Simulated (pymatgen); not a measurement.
# X-ray powder lines of BaRuO₃

BaRuO₃, hexagonal, space group P6₃/mmc (No. 194), with a = 5.782 Å and c = 9.633 Å (computed by DFT). What is shown is a simulation from the crystal structure: X-rays of 0.3542 Å, from 2° to 10°, kinematic theory, B factors of 0.8 to 1.5 Å². Lines under 1 % of the strongest are left out.

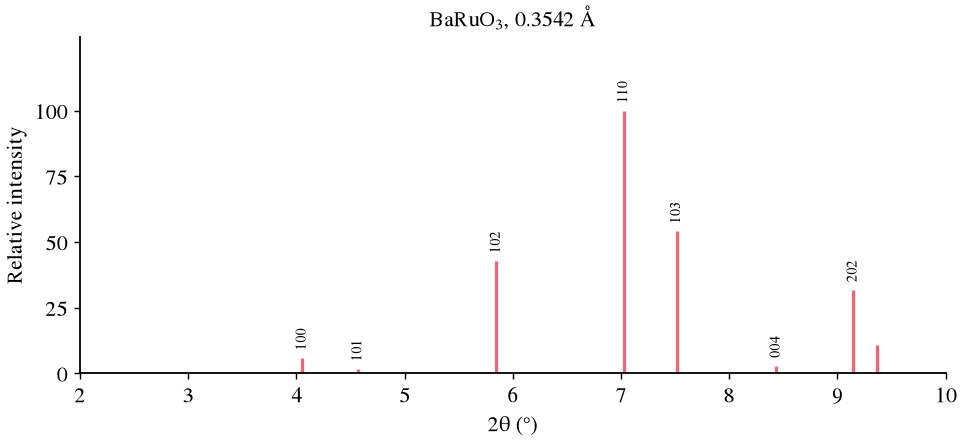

The strongest line is (110) at 2θ = 7.03°, which by Bragg's law belongs to a spacing of 2.891 Å. The next strongest, (103) at 7.51°, reaches 54 % of it. Four lines reach a fifth of the strongest: (102), (110), (103) and (202). The first line, (100) at 4.05°, comes from the widest-spaced planes that reflect noticeably, 5.007 Å apart.

| 2θ (°) | d (Å) | hkl | planes | relative intensity |
| --- | --- | --- | --- | --- |
| 4.05 | 5.007 | 100 | 6 | 6 |
| 4.57 | 4.443 | 101 | 12 | 2 |
| 5.85 | 3.471 | 102 | 12 | 43 |
| 7.03 | 2.891 | 110 | 6 | 100 |
| 7.51 | 2.703 | 103 | 12 | 54 |
| 8.44 | 2.408 | 004 | 2 | 3 |
| 9.15 | 2.221 | 202 | 12 | 32 |
| 9.36 | 2.170 | 104 | 12 | 11 |

The run (pymatgen, X-ray powder pattern, BaRuO3) took 2.3 s on 1 thread of Arm Neoverse N1, shared host.
